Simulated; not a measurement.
**Ra (Im-3m, 1 atom in the cell): phonons and vibrational spectra**

How does Ra (Im-3m, 1 atom in the cell) vibrate, and is this structure a minimum?

Main program and level: unnamed code; DFT PBEsol, scalar-relativistic, plane waves, PAW.

**1. The structure**

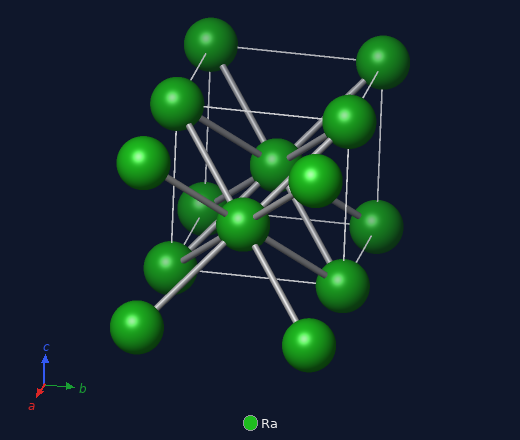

The cell as given, slightly off an axis (radium green). 2×1×1 cells are drawn. This picture shows the conventional cell, with its axes. Some periodic images of atoms are drawn too.

**2. Bringing the structure to rest**

The volume is held at the value of the starting cell, and symmetry leaves nothing else free, so this is a single point.

input.yaml reads:

```yaml
crystal:
  lattice:
    - [-2.574, 2.574, 2.574]
    - [2.574, -2.574, 2.574]
    - [2.574, 2.574, -2.574]
  atoms:
    - { symbol: Ra, position: [0.0, 0.0, 0.0] }
kpoints:
  mp_grid: { grid: [12, 12, 12] }
hamiltonian:
  xc: pbesol
scf:
  occupations: { method: gaussian, width: 0.1 }
output:
  forces: true
  stress: true
  eigenvalues: true
  write_density: true
  write_potential: true
  elf: true
  volumetric_format: npy
```

On the command line:

```sh
> dft run input.yaml --threads 8 --pin off --max-ram 16384MiB --backend cpu --events-out ev --progress --plain --runs-dir out
```

Numbers of over 12 decimals in the logs are rounded to 6 here.

Output:

```text
Engine: dft, x86_64-unknown-linux-gnu
Pseudopotentials: kind: paw
Pseudopotential: Ra, paw, valence charge 20, recommended cutoff 540 eV (normal), Ra.paw
Functional definition: PBEsol
  exchange = pbesol_x
  correlation = pbesol_c
Crystal: 1 atoms, lattice volume = 68.216 Å³
Basis set: ecut = 540 eV, 1961 PW (Γ), exchange–correlation on 80×80×80 points (8 copies of the dense FFT grid, shifted against one another)
Bands: 14, of which v1, the nominal top of the filled ones, is band 10 counted from 1 (9 counted from 0)
Symmetry: 48 space group operations
Space group: Im-3m (ITA 229), of the structure as read, at distance tolerance 4.1e-5 Å
k-points: 72 of 1728
Non-local potential: Ra, projectors of the file, l = 0: 3, l = 1: 3, l = 2: 3, l = 3: 3
PAW form: soft (Blöchl's): semilocal exchange-correlation on the pseudo side does not see the compensation charge
PAW frozen core: Ra, regenerated for the run's functional, and the local potential with it (the file was generated under x = pbe(κ = 0.804, μ = 0.219515), c = pbe(β = 0.066725))
PAW one-centre angular grid: Ra, 590 points (default); XC on 64 Gauss nodes
Initial density: superposition of atomic densities (chi_scale 0.1, normalization cell)
Initial wavefunctions: pseudopotential atomic-orbital guess
Functional: x = pbesol(κ = 0.804, μ = 0.123457), c = pbesol(β = 0.046)
SCF iter   1: F=—  HF=-15185.397442 eV  |F-HF|=—  |Δ(HF+E_count)|=         —  Δρ=4.78e-3  dr2=2.34e-2  ethr=3.10e-3  ⟨swp⟩=6.4  Hψ=6749  notcnv=0
preconditioner: auto → Kerker (q_TF=auto, 2.224 Å⁻¹)  [metal: Δε(μ)=0.049 eV  Ē_g=3.133 eV  σ=0.100 eV  W_gap=0.27  n_scr=12 (ndim 8)  ℏωp=6.4 eV  f_vac=0.000  D(μ)=1.17/eV (n_scr^D=12)]
SCF iter   2: F=—  HF=-15185.393285 eV  |F-HF|=—  |Δ(HF+E_count)|=   4.16e-3  Δρ=2.76e-3  dr2=9.43e-3  ethr=1.17e-4  ⟨swp⟩=1.7  Hψ=1671  notcnv=0  defer=1
SCF iter   3: F=—  HF=-15185.391193 eV  |F-HF|=—  |Δ(HF+E_count)|=   2.09e-3  Δρ=7.56e-4  dr2=7.37e-4  ethr=4.72e-5  ⟨swp⟩=2.1  Hψ=1577  notcnv=0  defer=1
SCF iter   4: F=—  HF=-15185.391130 eV  |F-HF|=—  |Δ(HF+E_count)|=   6.31e-5  Δρ=1.79e-4  dr2=1.82e-5  ethr=3.68e-6  ⟨swp⟩=2.0  Hψ=1302  notcnv=0  defer=1
SCF iter   5: F=—  HF=-15185.391133 eV  |F-HF|=—  |Δ(HF+E_count)|=   2.81e-6  Δρ=2.07e-5  dr2=2.50e-7  ethr=9.09e-8  ⟨swp⟩=1.1  Hψ=1078  notcnv=0  defer=1
SCF iter   6: F=-15185.391133 eV  HF=-15185.391133 eV  |F-HF|=9.82e-9  |Δ(HF+E_count)|=   1.67e-7  Δρ=4.70e-6  dr2=1.13e-8  ethr=5.00e-10  ⟨swp⟩=11.7  Hψ=8681  notcnv=0
SCF 1 converged in 6 iterations: F = -15185.391133 eV  dr2 = 1.13e-8
  greatest PAW one-centre occupation: 0.994 electrons in one spin orbital (limit 2), on the Ra atom at site 0 (counted from 0), in its partial waves of l = 2
SCF converged after 6 iterations
Free energy (F): -15185.391133 eV
Harris-Foulkes:  -15185.391133 eV  (|F-HF|=9.82e-9)
Internal energy: -15185.385240 eV  (E = F + TS)
E sigma→0 (E₀):  -15185.388186 eV
Entropy (-TS):   -0.005893 eV (-5.893 meV/atom)
Fermi energy:    7.446297 eV
--- Per-component energies (eV) ---
  E_band       = -638.228137
  E_kinetic    = 323.330535
  E_local      = -3384.242716  (includes V_loc(G=0)·N_el)
  E_nonlocal   = 488.365868
  E_hartree    = 1275.044323
  E_xc         = -592.389390
  E_vxc        = -193.577216  (∫ρ·V_xc dr)
  E_paw        = -11259.828279  (= ΣΔE_a)
  E_vpaw       = -422.192450  (= ΣTr[D̂ρ^β])
  E_aug_tail   = 0.000878  (compensation charges beyond the density's cutoff)
  E_ewald      = -2035.884673
  E_core_change = 0.218214  (= ΣΔE_core)
  E_smearing   = -0.005893  (= −TS)
  E_closure    = 0.000000  (closes the sum)
  Σ components = -15185.391133   (vs F -15185.391133, Δ=0.00e0)
--- Forces (eV/Å), atoms counted from 1 ---
  atom   1  Ra    -0.00000000     0.00000000     0.00000000
  max |Σ_I F_I| component: 4.77e-31 eV/Å
--- Stress (GPa, compression-positive) ---
       -0.373474      -0.000000       0.000000
       -0.000000      -0.373474       0.000000
        0.000000       0.000000      -0.373474
  P = ⅓ Tr σ = -0.3735 GPa (-3.735 kbar)
--- Band table (eV; the first three rows and the last of 72) ---
  k-point 0: bands = [... 6 lower, -4.8396, -4.8396, -4.8396, 4.2622, 9.5511, 9.5511, 9.5511, 11.0998]
  k-point 1: bands = [... 6 lower, -4.8854, -4.8532, -4.8400, 4.4092, 9.4067, 9.4507, 9.6842, 10.7770]
  k-point 2: bands = [... 6 lower, -5.0062, -4.8898, -4.8409, 4.8178, 9.0904, 9.0970, 10.0763, 10.6175]
  k-point 71: bands = [... 6 lower, -5.2600, -5.2600, -5.2600, 6.9544, 6.9544, 11.4356, 11.4356, 11.4356]
```

It took 0.82 s on 8 threads of Intel Xeon Platinum 8488C (Sapphire Rapids), shared host; peak memory 0.63 GiB.

This step gave:

| Quantity | Value |
| --- | --- |
| pressure | -0.3735 GPa |
| volume per atom | 68.22 Å³ |
| gap on the k-mesh | 0 eV |

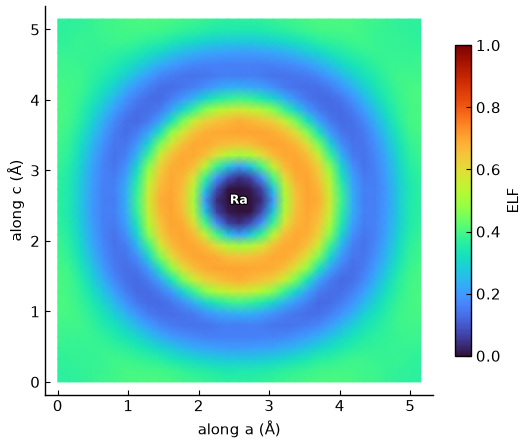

ELF in the ac plane of the conventional cell at fractional y = 0.000, with atoms of Ra within 0.2 Å of it. It is the smooth field of the valence electrons, not physical close to the nuclei. The map starts off the cell's origin, so that atoms lie inside it.

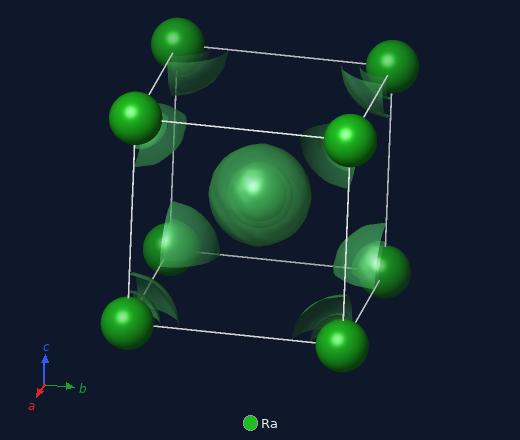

Surface of ELF = 0.63.

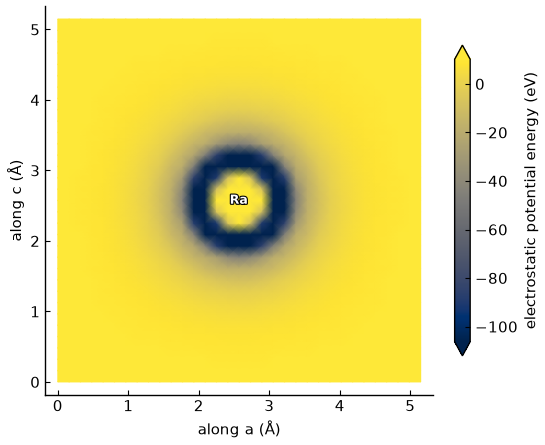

Electrostatic potential energy in the ac plane of the conventional cell at fractional y = 0.000, with atoms of Ra within 0.2 Å of it. With pseudopotentials it is smooth inside the atoms' cores, unlike the true potential. The map starts off the cell's origin, so that atoms lie inside it.

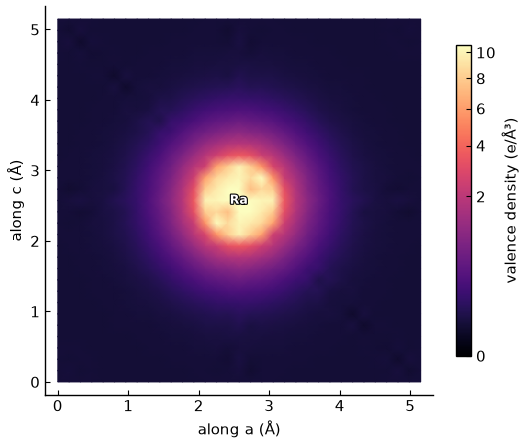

Valence density in the ac plane of the conventional cell at fractional y = 0.000, with atoms of Ra within 0.2 Å of it. It is the smooth field of the valence electrons, not physical close to the nuclei. The map starts off the cell's origin, so that atoms lie inside it. The colour scale is stretched toward low values.

The run ends at a pressure of -0.37 GPa.

**3. Tight relaxation**

Symmetry and the fixed volume leave nothing to relax, so a single point is run, using the mesh and the filling of the phonon run that follows.

input.yaml, the sections that differ from step 2:

```yaml
scf:
  occupations: { method: methfessel_paxton, width: 0.2 }
output:
  forces: true
  stress: true
  eigenvalues: true
# crystal, kpoints, hamiltonian: as in step 2
```

Output:

```text
[...]
Crystal: 1 atoms, lattice volume = 68.216 Å³
Basis set: ecut = 540 eV, 1961 PW (Γ), exchange–correlation on 80×80×80 points (8 copies of the dense FFT grid, shifted against one another)
Bands: 14, of which v1, the nominal top of the filled ones, is band 10 counted from 1 (9 counted from 0)
Symmetry: 48 space group operations
[...]
k-points: 72 of 1728
[...]
--- Band table (eV; the first three rows and the last of 72) ---
  k-point 0: bands = [... 6 lower, -4.8399, -4.8399, -4.8399, 4.2622, 9.5511, 9.5511, 9.5511, 11.0997]
  k-point 1: bands = [... 6 lower, -4.8856, -4.8534, -4.8402, 4.4092, 9.4067, 9.4507, 9.6842, 10.7769]
  k-point 2: bands = [... 6 lower, -5.0064, -4.8900, -4.8412, 4.8178, 9.0904, 9.0970, 10.0762, 10.6175]
  k-point 71: bands = [... 6 lower, -5.2602, -5.2602, -5.2602, 6.9544, 6.9544, 11.4356, 11.4356, 11.4356]
[key lines of the parts left out:]
SCF converged after 6 iterations
Free energy (F): -15185.388457 eV
Fermi energy:    7.442126 eV
P = ⅓ Tr σ = -0.3821 GPa (-3.821 kbar)
```

The job ended after 0.67 s (8 threads; peak memory 0.62 GiB; 3.8 s of CPU time).

Numbers from this step:

```
pressure : -0.3821 GPa
```

The forces vanish by symmetry. The volume is held at 68.22 Å³/atom, so a pressure of -0.38 GPa remains at this level.

**4. Response at finite wavevector**

Stability and thermal properties need the whole zone. Linear response on a 4×4×4 q mesh gives force constants as far as a supercell of that size would.

input.yaml, the sections that differ from step 3:

```yaml
output:
  eigenvalues: true
phonons:
  method: dfpt
  qmesh: [4, 4, 4]
  temperatures: { t_max: 400, t_step: 50 }
  qpath:
    path:
      - [[0.0, 0.0, 0.0], [0.5, -0.5, 0.5], [0.0, 0.0, 0.5], [0.0, 0.0, 0.0], [0.25, 0.25, 0.25], [0.5, -0.5, 0.5]]
      - [[0.25, 0.25, 0.25], [0.0, 0.0, 0.5]]
    npoints: 10
# crystal, kpoints, hamiltonian, scf: as in step 3
```

Output:

```text
[...]
Crystal: 1 atoms, lattice volume = 68.216 Å³
Basis set: ecut = 540 eV, 1961 PW (Γ), exchange–correlation on 80×80×80 points (8 copies of the dense FFT grid, shifted against one another)
Bands: 14, of which v1, the nominal top of the filled ones, is band 10 counted from 1 (9 counted from 0)
Symmetry: 48 space group operations
k-points: 72 of 1728
[...]
SCF iter   1: F=—  HF=-15185.394790 eV  |F-HF|=—  |Δ(HF+E_count)|=         —  Δρ=4.79e-3  dr2=2.35e-2  ethr=3.10e-3  ⟨swp⟩=6.3  Hψ=6454  notcnv=0
[...]
SCF iter   9: F=-15185.388457 eV  HF=-15185.388457 eV  |F-HF|=0.00e0  |Δ(HF+E_count)|=  1.09e-11  S|Δr|=    0.00e0  Δρ=3.13e-8  dr2=6.12e-13  ethr=1.00e-12  ⟨swp⟩=6.5  Hψ=4706  notcnv=0
SCF 1 converged in 9 iterations: F = -15185.388457 eV  dr2 = 6.12e-13
[...]
NSCF: frozen V_eff on 72 k-points
[...]
DFPT response loops at q = (0, 0, 0) (fractional): preconditioner auto → Kerker (q_TF=auto, 2.224 Å⁻¹) (partly filled bands, converged f_vac=0.000); β = 1.00, the filter's whole step (`scf.mixing.beta` (0.50) is not read by the response loops under this deck's `scf.mixing.preconditioner`; to damp them name `kerker` or `kerker_dos`, under which they read `scf.mixing.beta`, and type it under 1.00, their step now; both keys bind the ground state too); Broyden in place of MSR1
[...]
SCF converged after 9 iterations
[...]
Free energy (F): -15185.388457 eV
[...]
Internal energy: -15185.387775 eV  (E = F + TS)
E sigma→0 (E₀):  -15185.388287 eV
Entropy (-TS):   -0.000683 eV (-0.683 meV/atom)
Fermi energy:    7.442132 eV
[...]
--- Band table (eV; the first three rows and the last of 72) ---
  k-point 0: bands = [... 6 lower, -4.8398, -4.8398, -4.8398, 4.2622, 9.5511, 9.5511, 9.5511, 11.0997]
  k-point 1: bands = [... 6 lower, -4.8856, -4.8534, -4.8402, 4.4092, 9.4067, 9.4507, 9.6842, 10.7769]
  k-point 2: bands = [... 6 lower, -5.0064, -4.8900, -4.8412, 4.8178, 9.0904, 9.0970, 10.0762, 10.6175]
  k-point 71: bands = [... 6 lower, -5.2602, -5.2602, -5.2602, 6.9544, 6.9544, 11.4356, 11.4356, 11.4356]
--- Phonons (Γ-DFPT): 1 representative perturbation + reference (Σ response iterations 3) ---
  ASR residual: 6.316e-5 → 0.000e0 eV/Å²; symmetrization residual: 7.276e-12 eV/Å²
  ASR residual per site (eV/Å²): 6.32e-5
  Γ frequencies (cm⁻¹): 0.00 0.00 0.00
--- Phonons (arbitrary-q DFPT): 8 irreducible q on the 4×4×4 mesh ---
  q = [0.0000, 0.0000, 0.0000] (star 1, of the zone-centre solve; hermiticity 3.93e-8, symmetrization 1.15e-7): -0.00 -0.00 0.00
  q = [0.0000, 0.0000, 0.2500] (star 12, 2 solved perturbations in 1446 linear systems a pass and spin channel, the states on 936 of 1728 k-point pairs; hermiticity 1.03e-11, symmetrization 1.90e-11): 11.06 29.51 39.04
[...]
q = [0.2500, 0.2500, 0.2500] (star 2, 1 solved perturbation on 262 of 1728 k-point pairs; hermiticity 1.23e-12, symmetrization 1.52e-11): 42.20 42.20 42.20
[...]
sum rule: each row above includes the acoustic sum rule's correction from the zone centre's row sums; it moved no ω² by more than (0.28 cm⁻¹)²
  mesh force constants: q→R imaginary residual 0.00e0; ASR residual 6.316e-5 → 0.000e0 eV/Å²; symmetrization residual 4.441e-16 eV/Å²
  interpolated dispersion: 62 rows × 3 modes
  density of states and harmonic sums: on the 20×20×20 q-mesh, interpolated from the force constants of a 4×4×4 supercell (no non-analytic term)
  largest difference from the sums on the solved wave vectors: F 4.32e-3 eV, S 1.48e-5 and C_V 4.01e-6 eV/K
  zero-point energy: 0.007296 eV/cell   skipped modes (ω ≤ 0): 3   left out of the sums: 1.25e-4 of the cell's modes: C_V's classical limit lies that fraction below 3 k_B per atom; for a crystal, a wire or a layer, F and S can be off by more, and a phonons.interpolated_qmesh denser along its periods is the remedy for the sampling
```

Wall time 1.7 min (8 threads); peak memory 5.4 GiB.

Numbers from this step:

- sum-rule residual before enforcement: 6.32e-5 eV/Å²
- lowest frequency on the path: 0 cm⁻¹
- highest frequency on the path or at a solved wavevector: 58.44 cm⁻¹
- mean frequency: 39.2 cm⁻¹
- Debye temperature (second moment): 77 K
- logarithmic mean frequency: 36.4 cm⁻¹
- lowest mode on the q mesh (acoustic modes at Γ apart): 11.06 cm⁻¹
- zero-point energy per atom: 7.3 meV
- heat capacity at 300 K: 24.86 J/(mol atoms K)
- vibrational entropy at 300 K: 68.54 J/(mol atoms K)

Frequencies (cm⁻¹) solved at each irreducible wavevector; negative means imaginary. Frequencies by wavevector, by row:

| q in reciprocal lattice units | star | mode 1 | mode 2 | mode 3 |
| --- | --- | --- | --- | --- |
| 0 0 0 | 1 | 0 | 0 | 0 |
| 0 0 0.25 | 12 | 11.1 | 29.5 | 39 |
| 0 0 -0.5 | 6 | 15.2 | 43.1 | 58.4 |
| 0 0.25 0.25 | 24 | 26.7 | 42 | 53.9 |
| 0.25 0.25 0.25 | 2 | 42.2 | 42.2 | 42.2 |
| 0.25 0.25 -0.25 | 6 | 35 | 41.1 | 41.1 |
| 0.25 -0.5 -0.5 | 12 | 38.7 | 50.4 | 58.1 |
| -0.5 -0.5 -0.5 | 1 | 58.2 | 58.2 | 58.2 |

Interpolated from a 4×4×4 q mesh. The phonon branches at the labelled points (cm⁻¹):

| point | branch 1 | branch 2 | branch 3 |
| --- | --- | --- | --- |
| Γ | 0 | 0 | 0 |
| H | 58 | 58 | 58 |
| N | 15 | 43 | 58 |
| Γ | 0 | 0 | 0 |
| P | 42 | 42 | 42 |
| H | 58 | 58 | 58 |
| jump to P | 42 | 42 | 42 |
| N | 15 | 43 | 58 |

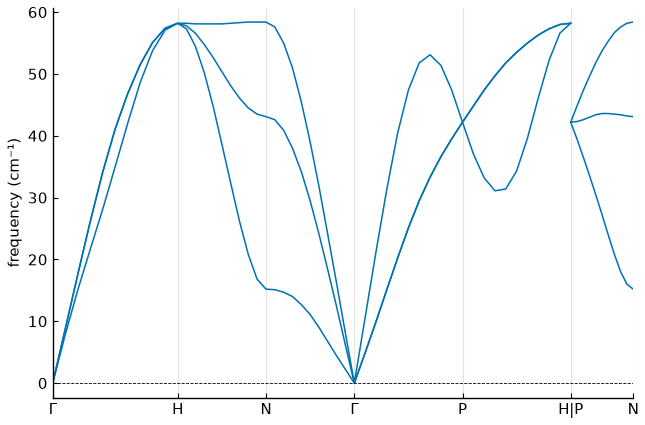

Phonon branches along the path.

The phonon density of states has structure finer than the step of the table below, so its rows give means over 2.5 cm⁻¹, whole bins alone (the curve runs from 0.5 to 58.5 cm⁻¹). Peaks (cm⁻¹: height): 43.50: 0.111, 53.50: 0.125.

Tetrahedra on a 20×20×20 mesh, mean over bins of 1 cm-1. Interpolated from a 4×4×4 q mesh. The phonon density of states by wavenumber; means over each step:

| wavenumber (cm⁻¹) | phonon density of states (1/cm⁻¹/cell) |
| --- | --- |
| 2.5 | 5.1e-4 |
| 5.0 | 0.00175 |
| 7.5 | 0.00497 |
| 10.0 | 0.00926 |
| 12.5 | 0.0153 |
| 15.0 | 0.0288 |
| 17.5 | 0.0409 |
| 20.0 | 0.0457 |
| 22.5 | 0.0500 |
| 25.0 | 0.0539 |
| 27.5 | 0.0580 |
| 30.0 | 0.0608 |
| 32.5 | 0.0517 |
| 35.0 | 0.0486 |
| 37.5 | 0.0522 |
| 40.0 | 0.0622 |
| 42.5 | 0.0911 |
| 45.0 | 0.0832 |
| 47.5 | 0.0691 |
| 50.0 | 0.0714 |
| 52.5 | 0.100 |
| 55.0 | 0.118 |

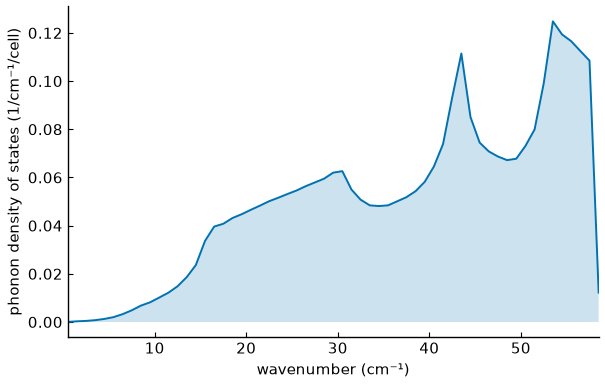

Phonon density of states, plotted against wavenumber.

Second derivatives of the energy by pair, one row for each kind of neighbour of each atom listed. Each entry sums the pair over the periodic images of the supercell that the q mesh stands for, and in a polar crystal it holds the long-range dipole part too. Force constants by pair, by row:

| atom | neighbour | distance (Å) | third of the trace (eV/Å²) | along the pair's line (eV/Å²) |
| --- | --- | --- | --- | --- |
| Ra1 | itself | 0 | 1.427 | – |
| Ra1 | Ra | 4.458 | -0.1712 | -0.4985 |
| Ra1 | Ra | 5.148 | -0.0244 | 0.0118 |
| Ra1 | Ra | 7.28 | 0.0028 | 0.0124 |

Harmonic thermodynamic functions per atom, from the density of states. Interpolated from a 4×4×4 q mesh. Thermodynamic functions, by row:

| T (K) | F_vib (meV/atom) | S (J/mol-atom/K) | C_V (J/mol-atom/K) |
| --- | --- | --- | --- |
| 0 | 7.3 | 0 | 0 |
| 50 | 1.34 | 25.22 | 22.24 |
| 100 | -16.36 | 41.46 | 24.22 |
| 200 | -69.13 | 58.48 | 24.76 |
| 300 | -135.3 | 68.54 | 24.86 |
| 400 | -210.2 | 75.69 | 24.89 |

Harmonic mean-square displacement, third of the trace. Interpolated from a 4×4×4 q mesh. Mean square displacements, by row:

| T (K) | Ra1 U_eq (Å²) |
| --- | --- |
| 0 | 0.00229 |
| 100 | 0.01396 |
| 300 | 0.04141 |
| 600 | 0.08274 |

Symmetry leaves 8 wavevectors to solve. The lowest mode among them, the acoustic zeros apart, lies at q = (0, 0, 0.25) and is real, 11.1 cm⁻¹.

**5. What came out**

```yaml
space_group_within_0p01_a: Im-3m
volume_per_atom: 68.2 Å³
electronic_character: no gap on this mesh
lowest_mode_on_the_q_mesh_acoustic_modes_at_gamma_apart: 11.1 cm⁻¹
highest_frequency_on_the_path_or_at_a_solved_wavevector: 58.4 cm⁻¹
zero_point_energy_per_atom: 7.3 meV
heat_capacity_at_300_k: 24.9 J/(mol atoms K)
vibrational_entropy_at_300_k: 68.5 J/(mol atoms K)
debye_temperature_second_moment: 77 K
imaginary_modes_on_the_4x4x4_q_mesh: none
```

What this shows: The structure is a minimum as far as tested: no mode is imaginary at the 8 irreducible wavevectors of the 4×4×4 mesh, and the softest away from the acoustic zeros lies at 11 cm⁻¹. The volume was held at that of the database entry and not relaxed, so the modes belong to a cell under -0.38 GPa at this level. With no gap, or one that is small against the smearing, the frequencies hang on the k mesh and the smearing, most of all near Kohn anomalies. Spin-orbit coupling is left out, which can matter for the heavy elements here. These are harmonic frequencies at zero temperature: anharmonic shifts, linewidths and thermal expansion are left out.

[Logs are printed without paths, hosts, clocks, repeated set-up lines and the standing remarks that a program may print on its own settings, such as how far it seeks lower states.]

[Hosts, paths, dates, database ids (printed as entryN), source tags and the programs' standing remarks are cut or masked in the printed files.]
